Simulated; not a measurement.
# Band structure of La₂O₃

La₂O₃, trigonal, space group P3̄m1 (No. 164); a = 3.906 Å and c = 6.040 Å. These bands were computed with PBEsol (a plane-wave cutoff of 600 eV and 6 × 6 × 4 k-points). Dots are the computed points. Zero is the top of the valence band.

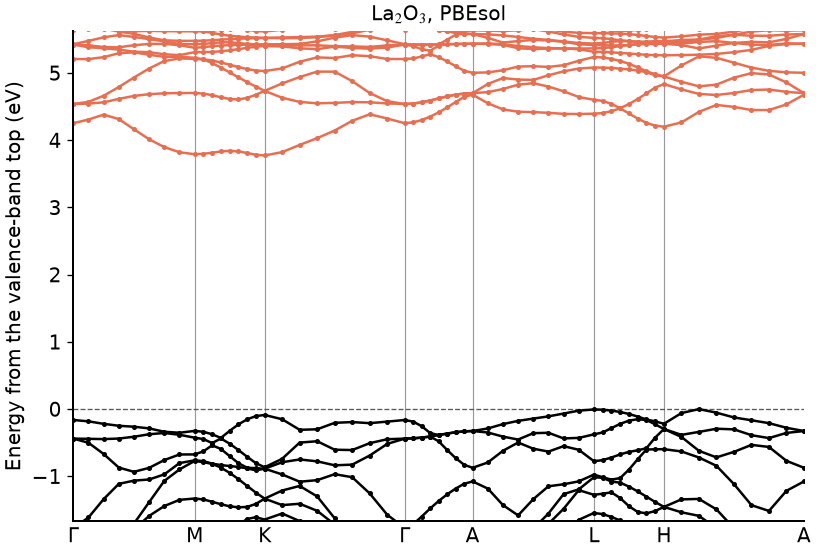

On the lines shown, the highest filled state is between H and A (about 25 % of the way from H), the lowest empty one at K. That makes an indirect gap of 3.77 eV. Vertical transitions start at 3.86 eV, at K. Another maximum, at L, lies only 5 meV lower. PBEsol as a rule gives too small a gap, so the measured one is probably larger.

The run (SCF, dense-mesh levels and bands, from a saved state, PBEsol, La2O3, 5 atoms, k-mesh 6×6×4, cutoff 600 eV, dense mesh 12×12×8) took 7.8 s on 4 threads of Arm Neoverse V2, shared host. The earlier runs whose files it reads are not counted.
